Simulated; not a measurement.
# Palladium: reflectivity from infrared to ultraviolet

Palladium (Pd), space group Fm3̄m (No. 225), a = 3.893 Å. The response was computed with LDA, from independent transitions between the bands, on a mesh of 16 × 16 × 16 k-points. The carriers enter as a Drude term with a damping of 0.10 eV, which is set by hand.

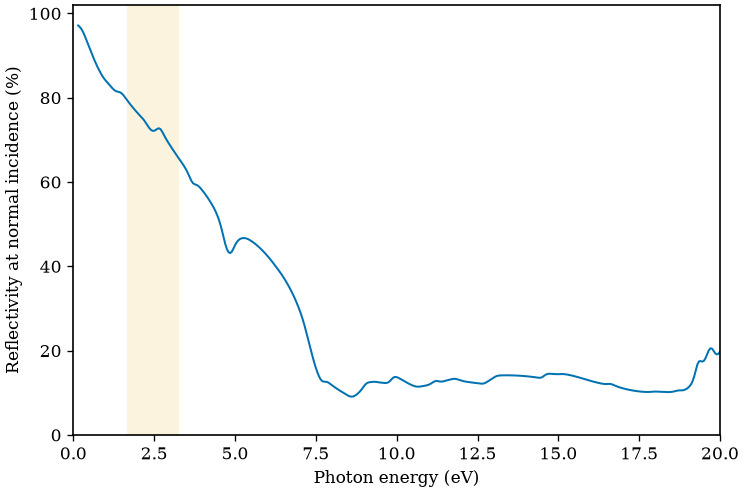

At 0.5 eV the metal reflects 92 % of the light. Within the visible range (shaded) the value runs between 66 and 80 %. Reflectivity falls under one half at 4.5 eV. The carriers alone would have a plasma energy of 7.4 eV; transitions between bands shape the curve as well.

Local fields are left out.

Cost of the run (SCF and optical response, LDA, Pd, 1 atom, k-mesh 13×13×13, cutoff 420 eV, dense mesh 16×16×16): 7.9 s of wall time on 4 threads of Intel Xeon Platinum 8488C (Sapphire Rapids), shared host.
